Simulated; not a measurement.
**C$_{3}$H$_{9}$Ga: single-point calculation**

- system: C$_{3}$H$_{9}$Ga
- method: RKS B2PLYP (frozen core)/def2-TZVPP

The geometry comes from this level: PBE0-D4/def2-TZVP.

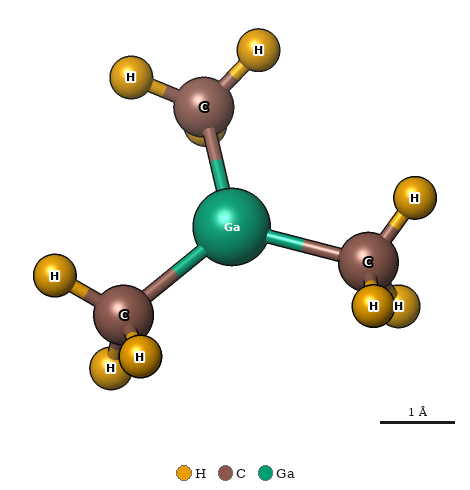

**Figure 1.** The input geometry (ball-and-stick view, seen at a tilt). Sticks mark near contacts.

Input:
```yaml
crystal:
  periodic: [false, false, false]
  atoms:
    - {symbol: H, position_ang: [-1.579132, 1.969812, 0.480634]}
    - {symbol: C, position_ang: [-0.632257, 1.764488, 0.984183]}
    - {symbol: Ga, position_ang: [0.504406, 0.520022, -0.047386]}
    - {symbol: C, position_ang: [1.826597, -0.613206, 0.886679]}
    - {symbol: C, position_ang: [0.390428, 0.482445, -2.019794]}
    - {symbol: H, position_ang: [-0.109266, 2.720994, 1.092916]}
    - {symbol: H, position_ang: [-0.838933, 1.393849, 1.990307]}
    - {symbol: H, position_ang: [2.040370, -1.532755, 0.338009]}
    - {symbol: H, position_ang: [2.769833, -0.063265, 0.976757]}
    - {symbol: H, position_ang: [1.505473, -0.870483, 1.898137]}
    - {symbol: H, position_ang: [-0.605770, 0.748455, -2.379137]}
    - {symbol: H, position_ang: [1.090525, 1.216759, -2.433198]}
    - {symbol: H, position_ang: [0.666284, -0.491772, -2.428659]}
basis:
  gaussian: {orbitals: def2-TZVPP}
hamiltonian: {xc: {name: B2PLYP}}
```

Launched with:
```bash
dft run in.yaml --threads 4 --pin off --events-out ev --progress --plain --max-ram 66560MiB --backend cpu
```

What the program printed:
```
Functional definition: B2PLYP
  name "B2PLYP"
  cite "Grimme, J. Chem. Phys. 124, 034108 (2006) doi:10.1063/1.2148954"
  cite "Becke, Phys. Rev. A 38, 3098 (1988) doi:10.1103/PhysRevA.38.3098"
  cite "Lee, Yang & Parr, Phys. Rev. B 37, 785 (1988) doi:10.1103/PhysRevB.37.785"
  parameter a = 0.53
  parameter c = 0.27
  exchange = (1 - a)*b88_x + a*exact_x
  correlation = (1 - c)*lyp_c + c*(mp2_os + mp2_ss)
1546 factors; integrals over basis functions are off by at most 1.0e-3 eV
mean field evaluation 1: about -55607.6154 eV, gradient 6.7e1 eV
mean field evaluation 2: about -55607.6679 eV, gradient 6.7e1 eV
mean field evaluation 4: about -55617.3534 eV, gradient 6.4e0 eV
mean field evaluation 8: about -55617.3874 eV, gradient 2.4e-1 eV
mean field evaluation 16: about -55617.3875 eV, gradient 1.6e-5 eV
mean field -55617.38748396 eV, -2043.9012912165 hartree, gradient 3.9e-6 eV, S^2 0.000000; 0 other end points of the search recorded, 0 dependent functions left out
12 core orbitals not correlated: weight in the atoms' cores, before any rotation towards them, 1.000 or more for the frozen orbitals, at most 0.000 for the correlated occupied ones
reference -55617.38768313 eV, -2043.9012985355 hartree; 17, 17 occupied and 238, 238 virtual orbitals, 1546 factors
second order -25.76066000 eV of doubles, -0.00000000 eV of singles
Total energy: -55624.34306132 eV, -2044.1569039698 hartree
```

Results in brief:

```csv
quantity,value
outcome,converged
total energy,−55624.3431 eV
mean-field energy,−55617.3877 eV
SCF solution under orbital rotations,stable
hardware,"4 CPU threads, shared host"
wall time,4.9 s (CPU time 18 s)
peak memory,0.82 GiB
```

Hardware used: 4 threads of AMD EPYC 7R13. The machine was shared, and the program was a development build.
